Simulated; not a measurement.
# Magnetic order in a calculation of FeNi₃

FeNi₃, trigonal, space group R3̄m (No. 166). Collinear spins, PBEsol. Red arrows stand for moments up, blue ones for moments down; the arrows' direction in space is only a way to draw them. Other atoms are drawn small. Thin lines mark a cell that repeats in the calculation.

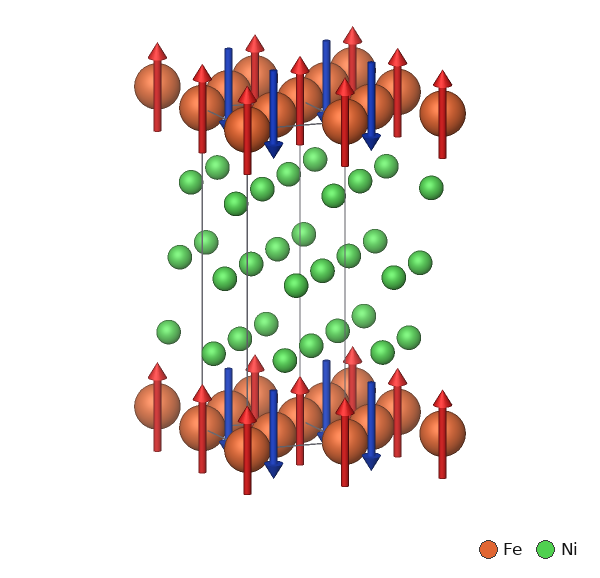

The Fe atoms carry 2.22 μB each, as the program attributes them to the atoms. Weaker moments, up to 0.21 μB on Ni, have no arrow. Counted once each, as many moments point up as down, so the order is antiferromagnetic; the picture shows some atoms more than once. Seen from any one Fe atom, of the 6 Fe at 2.50 Å, 2 are parallel and 4 antiparallel; of the 6 Fe at 4.33 Å, 2 are parallel and 4 antiparallel; all six Fe at 5.00 Å are parallel. Whether this order is the lowest in energy takes runs of other orders to tell.

Cost of the run (SCF, PBEsol, spin-polarised, FeNi3, 8 atoms, k-mesh 16×8×16, cutoff 420 eV): 2.5 min of wall time on 4 threads of Intel Xeon at 2.70GHz, shared host.
